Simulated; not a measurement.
# C7H12O2: a spread of methods and bases

Aim: run C7H12O2 under a spread of inputs, and see what each costs and gives.

Program: an electronic-structure code, Gaussian basis. Level of theory: the settings change from run to run. These are calculated values, not measurements.

1 further run of the same task is left out (it didn't finish).

## 1. The geometry

An earlier PBE0-D4 in a triple-zeta def2 set relaxation fixed the geometry.

SMILES `CCC(=O)/C=C(\O)CC`, 21 atoms, charge 0, spin multiplicity 1.

Atoms are counted from 1 here; the program's logs count them from 0.

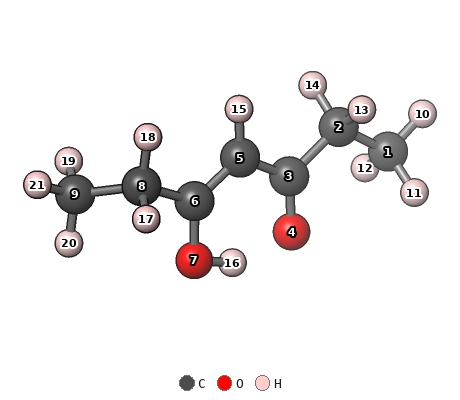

The geometry (carbon dark grey, oxygen red, hydrogen pink); atoms are numbered from 1 in the order of the file.

As a file:

```mol
C7H12O2
  3D, bonds by distance, orders not assigned

 21 20  0  0  0  0  0  0  0  0999 V2000
    2.7205   -2.3232    1.0128 C   0  0
    2.1550   -1.3021    0.0491 C   0  0
    0.8825   -0.6497    0.5224 C   0  0
    0.3939   -0.9604    1.6204 O   0  0
    0.2634    0.3284   -0.3237 C   0  0
   -0.8899    0.9430    0.0739 C   0  0
   -1.4572    0.6587    1.2236 O   0  0
   -1.6098    1.9648   -0.7369 C   0  0
   -3.0225    1.5217   -1.1030 C   0  0
    3.6403   -2.7570    0.6162 H   0  0
    2.9421   -1.8685    1.9793 H   0  0
    2.0079   -3.1295    1.1918 H   0  0
    2.8777   -0.5017   -0.1504 H   0  0
    1.9492   -1.7506   -0.9300 H   0  0
    0.7067    0.5830   -1.2762 H   0  0
   -0.8599   -0.0447    1.6440 H   0  0
   -1.6580    2.8840   -0.1426 H   0  0
   -1.0265    2.1835   -1.6331 H   0  0
   -3.0012    0.6202   -1.7194 H   0  0
   -3.6041    1.3059   -0.2063 H   0  0
   -3.5343    2.3048   -1.6650 H   0  0
  1  2  8  0
  2  3  8  0
  3  4  8  0
  3  5  8  0
  5  6  8  0
  6  7  8  0
  6  8  8  0
  8  9  8  0
  1 10  8  0
  1 11  8  0
  1 12  8  0
  2 13  8  0
  2 14  8  0
  5 15  8  0
  7 16  8  0
  8 17  8  0
  8 18  8  0
  9 19  8  0
  9 20  8  0
  9 21  8  0
M  END
```

## 2. r2SCAN50/aug-cc-pVDZ

Set apart from the defaults: finite nuclei, D3(BJ) dispersion, high accuracy.

The input, in.yaml:

```yaml
crystal:
  periodic: [false, false, false]
  atoms:
    - {symbol: C, position_ang: [2.720472, -2.323156, 1.012806]}
    - {symbol: C, position_ang: [2.155005, -1.302058, 0.049144]}
    - {symbol: C, position_ang: [0.882514, -0.649707, 0.522365]}
    - {symbol: O, position_ang: [0.393870, -0.960409, 1.620370]}
    - {symbol: C, position_ang: [0.263409, 0.328395, -0.323700]}
    - {symbol: C, position_ang: [-0.889896, 0.943031, 0.073868]}
    - {symbol: O, position_ang: [-1.457220, 0.658734, 1.223590]}
    - {symbol: C, position_ang: [-1.609841, 1.964820, -0.736875]}
    - {symbol: C, position_ang: [-3.022453, 1.521683, -1.103023]}
    - {symbol: H, position_ang: [3.640260, -2.756994, 0.616180]}
    - {symbol: H, position_ang: [2.942094, -1.868530, 1.979339]}
    - {symbol: H, position_ang: [2.007902, -3.129547, 1.191826]}
    - {symbol: H, position_ang: [2.877679, -0.501725, -0.150434]}
    - {symbol: H, position_ang: [1.949173, -1.750643, -0.930048]}
    - {symbol: H, position_ang: [0.706729, 0.582999, -1.276185]}
    - {symbol: H, position_ang: [-0.859946, -0.044668, 1.644042]}
    - {symbol: H, position_ang: [-1.658043, 2.884000, -0.142588]}
    - {symbol: H, position_ang: [-1.026494, 2.183533, -1.633059]}
    - {symbol: H, position_ang: [-3.001188, 0.620171, -1.719381]}
    - {symbol: H, position_ang: [-3.604115, 1.305859, -0.206270]}
    - {symbol: H, position_ang: [-3.534309, 2.304810, -1.664966]}
basis:
  gaussian: {orbitals: aug-cc-pVDZ, nuclear_model: gaussian}
hamiltonian: {xc: {name: r2SCAN50}, dispersion: d3bj}
accuracy: high
output: {forces: true}
```

The run is started by

```
$ dft run in.yaml --threads 4 --pin off --events-out ev --progress --plain --max-ram 66560MiB --backend cuda --devices 0, --max-vram 37GiB
```

The log of the run:

```text
Warning: the engine holds no damping parameters fitted to this dispersion correction and functional, so the run takes those fitted to r2scan50 beside the three-body term, which d3bj leaves out (hamiltonian.dispersion, under Limitations)
Functional definition: r2SCAN50
  name "r2SCAN50"
  cite "Bursch, Neugebauer, Ehlert & Grimme, J. Chem. Phys. 156, 134105 (2022) doi:10.1063/5.0086040"
  cite "Furness, Kaplan, Ning, Perdew & Sun, J. Phys. Chem. Lett. 11, 8208 (2020) doi:10.1021/acs.jpclett.0c02405"
  cite "Furness, Kaplan, Ning, Perdew & Sun, J. Phys. Chem. Lett. 11, 9248 (2020) doi:10.1021/acs.jpclett.0c03077"
  parent r2scan
  parameter a = 0.5
  parameter k0 = 0.174
  parameter k1 = 0.065
  parameter a1 = 4.9479
  exchange = (1 - a)*r2scan_x(k0 = k0, k1 = k1, a1 = a1) + a*exact_x
  correlation = r2scan_c
6150 factors; integrals over basis functions are off by at most 1.1e-8 eV
mean field evaluation 1: about -11530.3618 eV, gradient 7.0e1 eV
mean field evaluation 2: about -11534.9441 eV, gradient 5.4e1 eV
mean field evaluation 4: about -11541.2372 eV, gradient 3.7e0 eV
mean field evaluation 8: about -11541.8173 eV, gradient 4.6e-1 eV
mean field evaluation 16: about -11541.8179 eV, gradient 1.1e-3 eV
mean field -11541.81786173 eV, -424.1539830936 hartree, gradient 4.2e-8 eV, S^2 0.000000; 0 other end points of the search recorded, 0 dependent functions left out
the calculation of the forces begins
reference -11541.81786478 eV, -424.1539832055 hartree; 35, 35 occupied and 280, 280 virtual orbitals, 6150 factors
Total energy: -11541.99594101 eV, -424.1605273862 hartree
Atom 0 at     2.720472    -2.323156     1.012806 Å, force    -0.040895     0.027537     0.005796 eV/Å
Atom 1 at     2.155005    -1.302058     0.049144 Å, force    -0.026089     0.001388     0.030904 eV/Å
Atom 2 at     0.882514    -0.649707     0.522365 Å, force    -0.079180    -0.204229     0.431034 eV/Å
Atom 3 at     0.393870    -0.960409     1.620370 Å, force     0.233656     0.185275    -0.588240 eV/Å
Atom 4 at     0.263409     0.328395    -0.323700 Å, force    -0.132833     0.099371     0.006393 eV/Å
Atom 5 at    -0.889896     0.943031     0.073868 Å, force    -0.049552    -0.118934     0.203670 eV/Å
Atom 6 at    -1.457220     0.658734     1.223590 Å, force     0.590566    -0.367678    -0.135375 eV/Å
Atom 7 at    -1.609841     1.964820    -0.736875 Å, force    -0.053821     0.021923    -0.013636 eV/Å
Atom 8 at    -3.022453     1.521683    -1.103023 Å, force     0.058607    -0.022574     0.036595 eV/Å
Atom 9 at     3.640260    -2.756994     0.616180 Å, force    -0.089273     0.055300     0.016252 eV/Å
Atom 10 at     2.942094    -1.868530     1.979339 Å, force    -0.026628    -0.019376    -0.097339 eV/Å
Atom 11 at     2.007902    -3.129547     1.191826 Å, force     0.049088     0.083522    -0.032848 eV/Å
Atom 12 at     2.877679    -0.501725    -0.150434 Å, force    -0.103717    -0.072280     0.046835 eV/Å
Atom 13 at     1.949173    -1.750643    -0.930048 Å, force    -0.012271     0.050558     0.123908 eV/Å
Atom 14 at     0.706729     0.582999    -1.276185 Å, force    -0.036567    -0.022898     0.084993 eV/Å
Atom 15 at    -0.859946    -0.044668     1.644042 Å, force    -0.393089     0.432336    -0.219803 eV/Å
Atom 16 at    -1.658043     2.884000    -0.142588 Å, force     0.010270    -0.128536    -0.038736 eV/Å
Atom 17 at    -1.026494     2.183533    -1.633059 Å, force    -0.060392    -0.049128     0.095559 eV/Å
Atom 18 at    -3.001188     0.620171    -1.719381 Å, force     0.018794     0.080743     0.058363 eV/Å
Atom 19 at    -3.604115     1.305859    -0.206270 Å, force     0.070415     0.027030    -0.067530 eV/Å
Atom 20 at    -3.534309     2.304810    -1.664966 Å, force     0.072909    -0.059351     0.053204 eV/Å
Dipole moment:     0.176589     0.204754    -0.594106 e Å
```

It took 13 s on 1 × H100 (card shared with other runs) with 4 threads of AMD EPYC 7R13, shared host; peak host memory 1.6 GiB.

Largest force 0.709 eV/Å, dipole 3.14 D.

## 3. PBE0/aug-cc-pVDZ

This run has atoms shaken by 0.03 Å, D3(BJ) with three-body dispersion.

The input, in.yaml:

```yaml
crystal:
  periodic: [false, false, false]
  atoms:
    - {symbol: C, position_ang: [2.726182, -2.386322, 0.992272]}
    - {symbol: C, position_ang: [2.154971, -1.297099, 0.021055]}
    - {symbol: C, position_ang: [0.868217, -0.610288, 0.522616]}
    - {symbol: O, position_ang: [0.369995, -0.940535, 1.636368]}
    - {symbol: C, position_ang: [0.208513, 0.337222, -0.301292]}
    - {symbol: C, position_ang: [-0.914065, 0.936117, 0.077980]}
    - {symbol: O, position_ang: [-1.409646, 0.652763, 1.226075]}
    - {symbol: C, position_ang: [-1.621719, 1.962865, -0.695198]}
    - {symbol: C, position_ang: [-3.009223, 1.550026, -1.106787]}
    - {symbol: H, position_ang: [3.611770, -2.693650, 0.567860]}
    - {symbol: H, position_ang: [2.967956, -1.877782, 1.987994]}
    - {symbol: H, position_ang: [2.047761, -3.136177, 1.151164]}
    - {symbol: H, position_ang: [2.891656, -0.476760, -0.169450]}
    - {symbol: H, position_ang: [1.963059, -1.738404, -0.985141]}
    - {symbol: H, position_ang: [0.711605, 0.575870, -1.260552]}
    - {symbol: H, position_ang: [-0.877492, -0.045134, 1.616373]}
    - {symbol: H, position_ang: [-1.662671, 2.990624, -0.089345]}
    - {symbol: H, position_ang: [-1.029964, 2.192726, -1.602102]}
    - {symbol: H, position_ang: [-3.024446, 0.637102, -1.715257]}
    - {symbol: H, position_ang: [-3.611520, 1.297589, -0.241986]}
    - {symbol: H, position_ang: [-3.523267, 2.293602, -1.698270]}
basis:
  gaussian: {orbitals: aug-cc-pVDZ}
hamiltonian: {xc: {name: PBE0}, dispersion: d3bjatm}
```

Launched as before.

The log of the run:

```text
Functional definition: PBE0
  name "PBE0"
  cite "Adamo & Barone, J. Chem. Phys. 110, 6158 (1999) doi:10.1063/1.478522"
  cite "Perdew, Burke & Ernzerhof, Phys. Rev. Lett. 77, 3865 (1996) doi:10.1103/PhysRevLett.77.3865"
  parent pbe
  parameter a = 0.25
  parameter kappa = 0.804
  parameter beta = 0.06672455060314922
  exchange = (1 - a)*pbe_x(kappa = kappa, mu = beta*pi^2/3) + a*exact_x
  correlation = pbe_c(beta = beta)
2750 factors; their error is unknown
mean field evaluation 1: about -11519.6139 eV, gradient 8.6e1 eV
mean field evaluation 2: about -11515.8596 eV, gradient 9.4e1 eV
mean field evaluation 4: about -11536.6552 eV, gradient 7.6e0 eV
mean field evaluation 8: about -11536.7642 eV, gradient 2.1e-1 eV
mean field evaluation 16: about -11536.7645 eV, gradient 6.2e-4 eV
mean field -11536.76448765 eV, -423.9682750213 hartree, gradient 7.1e-5 eV, S^2 0.000000; 0 other end points of the search recorded, 0 dependent functions left out
reference -11536.76456772 eV, -423.9682779637 hartree; 35, 35 occupied and 280, 280 virtual orbitals, 2750 factors
Total energy: -11537.18246431 eV, -423.9836353803 hartree
```

Run time: 5.5 s. Hardware: 1 × H100 (card shared with other runs) with 4 threads of AMD EPYC 7R13, shared host.

## 4. PBE/ANO-RCC-VTZP

Set apart from the defaults: D3(BJ) dispersion.

The input, in.yaml:

```yaml
crystal:
  periodic: [false, false, false]
  atoms:
    - {symbol: C, position_ang: [2.720472, -2.323156, 1.012806]}
    - {symbol: C, position_ang: [2.155005, -1.302058, 0.049144]}
    - {symbol: C, position_ang: [0.882514, -0.649707, 0.522365]}
    - {symbol: O, position_ang: [0.393870, -0.960409, 1.620370]}
    - {symbol: C, position_ang: [0.263409, 0.328395, -0.323700]}
    - {symbol: C, position_ang: [-0.889896, 0.943031, 0.073868]}
    - {symbol: O, position_ang: [-1.457220, 0.658734, 1.223590]}
    - {symbol: C, position_ang: [-1.609841, 1.964820, -0.736875]}
    - {symbol: C, position_ang: [-3.022453, 1.521683, -1.103023]}
    - {symbol: H, position_ang: [3.640260, -2.756994, 0.616180]}
    - {symbol: H, position_ang: [2.942094, -1.868530, 1.979339]}
    - {symbol: H, position_ang: [2.007902, -3.129547, 1.191826]}
    - {symbol: H, position_ang: [2.877679, -0.501725, -0.150434]}
    - {symbol: H, position_ang: [1.949173, -1.750643, -0.930048]}
    - {symbol: H, position_ang: [0.706729, 0.582999, -1.276185]}
    - {symbol: H, position_ang: [-0.859946, -0.044668, 1.644042]}
    - {symbol: H, position_ang: [-1.658043, 2.884000, -0.142588]}
    - {symbol: H, position_ang: [-1.026494, 2.183533, -1.633059]}
    - {symbol: H, position_ang: [-3.001188, 0.620171, -1.719381]}
    - {symbol: H, position_ang: [-3.604115, 1.305859, -0.206270]}
    - {symbol: H, position_ang: [-3.534309, 2.304810, -1.664966]}
basis:
  gaussian: {orbitals: ANO-RCC-VTZP}
hamiltonian: {xc: {name: PBE}, dispersion: d3bj}
```

Same command.

The log of the run:

```text
Functional definition: PBE
  name "PBE"
  cite "Perdew, Burke & Ernzerhof, Phys. Rev. Lett. 77, 3865 (1996) doi:10.1103/PhysRevLett.77.3865"
  parent pbe
  parameter kappa = 0.804
  parameter beta = 0.06672455060314922
  exchange = pbe_x(kappa = kappa, mu = beta*pi^2/3)
  correlation = pbe_c(beta = beta)
2601 factors; their error is unknown
mean field evaluation 1: about -11521.5812 eV, gradient 1.1e2 eV
mean field evaluation 2: about -11485.5473 eV, gradient 1.6e2 eV
mean field evaluation 4: about -11544.7287 eV, gradient 2.4e1 eV
mean field evaluation 8: about -11545.8527 eV, gradient 3.9e-1 eV
mean field evaluation 16: about -11545.7640 eV, gradient 9.3e-3 eV
mean field -11545.76396985 eV, -424.2989998920 hartree, gradient 4.7e-5 eV, S^2 0.000000; 0 other end points of the search recorded, 0 dependent functions left out
reference -11545.76406000 eV, -424.2990032049 hartree; 35, 35 occupied and 403, 403 virtual orbitals, 2601 factors
Total energy: -11546.25543027 eV, -424.3170607295 hartree
Relativity: scalar
```

Wall time 6 s (1 × H100 (card shared with other runs) with 4 threads of AMD EPYC 7R13, shared host); peak host memory 1.2 GiB.

## 5. PBEsol/cc-pVTZ

This run has charge +1, multiplicity 2.

in.yaml, as its differences from that of step 4:

```diff
@@ -25,3 +25,6 @@
 basis:
-  gaussian: {orbitals: ANO-RCC-VTZP}
-hamiltonian: {xc: {name: PBE}, dispersion: d3bj}
+  gaussian: {orbitals: cc-pVTZ}
+total_charge: 1
+magnetization: {spin_polarized: true, initial_magnetization: 1}
+hamiltonian: {xc: {name: PBEsol}}
+output: {forces: true}
```

The command is unchanged.

The log of the run:

```text
Functional definition: PBEsol
  name "PBEsol"
  cite "Perdew et al., Phys. Rev. Lett. 100, 136406 (2008) doi:10.1103/PhysRevLett.100.136406"
  cite "Perdew, Burke & Ernzerhof, Phys. Rev. Lett. 77, 3865 (1996) doi:10.1103/PhysRevLett.77.3865"
  parent pbesol
  exchange = pbesol_x
  correlation = pbesol_c
2202 factors; their error is unknown
mean field evaluation 1: about -11457.8929 eV, gradient 7.9e1 eV
mean field evaluation 2: about -11417.4785 eV, gradient 1.2e2 eV
mean field evaluation 4: about -11479.5191 eV, gradient 3.4e1 eV
mean field evaluation 8: about -11484.6030 eV, gradient 5.1e0 eV
mean field evaluation 16: about -11484.6946 eV, gradient 3.9e-1 eV
mean field evaluation 32: about -11484.6709 eV, gradient 3.5e-1 eV
mean field -11484.69672850 eV, -422.0548201652 hartree, gradient 8.2e-6 eV, S^2 0.754422; 6 other end points of the search recorded, 0 dependent functions left out
the calculation of the forces begins
reference -11484.69677700 eV, -422.0548219475 hartree; 35, 34 occupied and 403, 404 virtual orbitals, 2202 factors
Total energy: -11484.69677700 eV, -422.0548219475 hartree
Atom 0 at     2.720472    -2.323156     1.012806 Å, force    -0.161586     0.303515    -0.283375 eV/Å
Atom 1 at     2.155005    -1.302058     0.049144 Å, force    -0.327254    -0.618704     0.487581 eV/Å
Atom 2 at     0.882514    -0.649707     0.522365 Å, force     1.569012    -0.334526     0.483102 eV/Å
Atom 3 at     0.393870    -0.960409     1.620370 Å, force    -0.394420     0.114644    -0.015164 eV/Å
Atom 4 at     0.263409     0.328395    -0.323700 Å, force     1.129736    -0.609193    -0.415164 eV/Å
Atom 5 at    -0.889896     0.943031     0.073868 Å, force    -3.122001     1.249905     0.711666 eV/Å
Atom 6 at    -1.457220     0.658734     1.223590 Å, force     0.345336     0.440936    -0.921108 eV/Å
Atom 7 at    -1.609841     1.964820    -0.736875 Å, force     0.582898    -0.030216     0.140535 eV/Å
Atom 8 at    -3.022453     1.521683    -1.103023 Å, force    -0.065727    -0.328292     0.090871 eV/Å
Atom 9 at     3.640260    -2.756994     0.616180 Å, force     0.173109    -0.118431    -0.163400 eV/Å
Atom 10 at     2.942094    -1.868530     1.979339 Å, force     0.029675     0.153143     0.350375 eV/Å
Atom 11 at     2.007902    -3.129547     1.191826 Å, force    -0.168325    -0.319951     0.071045 eV/Å
Atom 12 at     2.877679    -0.501725    -0.150434 Å, force     0.117898     0.524006    -0.129694 eV/Å
Atom 13 at     1.949173    -1.750643    -0.930048 Å, force     0.018470    -0.096131    -0.422171 eV/Å
Atom 14 at     0.706729     0.582999    -1.276185 Å, force     0.113685    -0.066736    -0.440162 eV/Å
Atom 15 at    -0.859946    -0.044668     1.644042 Å, force     0.213686    -0.653526     0.561023 eV/Å
Atom 16 at    -1.658043     2.884000    -0.142588 Å, force    -0.043989     0.287511     0.211422 eV/Å
Atom 17 at    -1.026494     2.183533    -1.633059 Å, force     0.183287     0.094480    -0.257796 eV/Å
Atom 18 at    -3.001188     0.620171    -1.719381 Å, force    -0.031112    -0.214922    -0.191862 eV/Å
Atom 19 at    -3.604115     1.305859    -0.206270 Å, force    -0.168485    -0.037893     0.275396 eV/Å
Atom 20 at    -3.534309     2.304810    -1.664966 Å, force     0.006109     0.260380    -0.143120 eV/Å
Dipole moment:     0.236749     0.217527    -0.540834 e Å
```

Run time: 11 s. Hardware: 1 × H100 (card shared with other runs) with 4 threads of AMD EPYC 7R13, shared host.

Largest force 3.437 eV/Å, ⟨S²⟩ 0.754.

## 6. PBEsol/def2-TZVPD

Options: D3(BJ) dispersion.

in.yaml, as its differences from that of step 5:

```diff
@@ -25,6 +25,4 @@
 basis:
-  gaussian: {orbitals: cc-pVTZ}
-total_charge: 1
-magnetization: {spin_polarized: true, initial_magnetization: 1}
-hamiltonian: {xc: {name: PBEsol}}
+  gaussian: {orbitals: def2-TZVPD}
+hamiltonian: {xc: {name: PBEsol}, dispersion: d3bj}
 output: {forces: true}
```

The command is unchanged.

The log of the run:

```text
Functional definition: PBEsol
  name "PBEsol"
  cite "Perdew et al., Phys. Rev. Lett. 100, 136406 (2008) doi:10.1103/PhysRevLett.100.136406"
  cite "Perdew, Burke & Ernzerhof, Phys. Rev. Lett. 77, 3865 (1996) doi:10.1103/PhysRevLett.77.3865"
  parent pbesol
  exchange = pbesol_x
  correlation = pbesol_c
2198 factors; their error is unknown
mean field evaluation 1: about -11469.2400 eV, gradient 1.1e2 eV
mean field evaluation 2: about -11435.7848 eV, gradient 1.5e2 eV
mean field evaluation 4: about -11492.3780 eV, gradient 2.7e1 eV
mean field evaluation 8: about -11493.7595 eV, gradient 3.8e-1 eV
mean field evaluation 16: about -11493.6712 eV, gradient 3.6e-3 eV
mean field -11493.67117764 eV, -422.3846250882 hartree, gradient 2.0e-5 eV, S^2 0.000000; 0 other end points of the search recorded, 0 dependent functions left out
the calculation of the forces begins
reference -11493.67125041 eV, -422.3846277626 hartree; 35, 35 occupied and 412, 412 virtual orbitals, 2198 factors
Total energy: -11493.86307766 eV, -422.3916772836 hartree
Atom 0 at     2.720472    -2.323156     1.012806 Å, force    -0.089602     0.194425    -0.205191 eV/Å
Atom 1 at     2.155005    -1.302058     0.049144 Å, force    -0.086747    -0.120063     0.298948 eV/Å
Atom 2 at     0.882514    -0.649707     0.522365 Å, force     0.324392     0.218505    -0.749816 eV/Å
Atom 3 at     0.393870    -0.960409     1.620370 Å, force    -0.424636    -0.214879     0.862717 eV/Å
Atom 4 at     0.263409     0.328395    -0.323700 Å, force     0.199205    -0.251686     0.161365 eV/Å
Atom 5 at    -0.889896     0.943031     0.073868 Å, force    -0.181483     0.288096    -0.230080 eV/Å
Atom 6 at    -1.457220     0.658734     1.223590 Å, force    -0.652926     0.428302     0.086979 eV/Å
Atom 7 at    -1.609841     1.964820    -0.736875 Å, force    -0.131205    -0.283260     0.071953 eV/Å
Atom 8 at    -3.022453     1.521683    -1.103023 Å, force     0.247326     0.089476     0.049522 eV/Å
Atom 9 at     3.640260    -2.756994     0.616180 Å, force     0.273883    -0.136153    -0.107495 eV/Å
Atom 10 at     2.942094    -1.868530     1.979339 Å, force     0.060138     0.135503     0.304593 eV/Å
Atom 11 at     2.007902    -3.129547     1.191826 Å, force    -0.222981    -0.246182     0.066029 eV/Å
Atom 12 at     2.877679    -0.501725    -0.150434 Å, force     0.222533     0.247589    -0.083111 eV/Å
Atom 13 at     1.949173    -1.750643    -0.930048 Å, force    -0.055193    -0.124538    -0.315245 eV/Å
Atom 14 at     0.706729     0.582999    -1.276185 Å, force     0.159953     0.095364    -0.347289 eV/Å
Atom 15 at    -0.859946    -0.044668     1.644042 Å, force     0.520777    -0.575837     0.302009 eV/Å
Atom 16 at    -1.658043     2.884000    -0.142588 Å, force    -0.020926     0.297517     0.181407 eV/Å
Atom 17 at    -1.026494     2.183533    -1.633059 Å, force     0.199327     0.068744    -0.279090 eV/Å
Atom 18 at    -3.001188     0.620171    -1.719381 Å, force     0.005294    -0.273015    -0.183576 eV/Å
Atom 19 at    -3.604115     1.305859    -0.206270 Å, force    -0.181533    -0.069513     0.282063 eV/Å
Atom 20 at    -3.534309     2.304810    -1.664966 Å, force    -0.165595     0.231603    -0.166691 eV/Å
Dipole moment:     0.146213     0.193795    -0.533910 e Å
```

Wall time 4.1 s (1 × H100 (card shared with other runs) with 4 threads of AMD EPYC 7R13, shared host).

Largest force 0.985 eV/Å, dipole 2.82 D.

(Continued in part 2 of 2.)
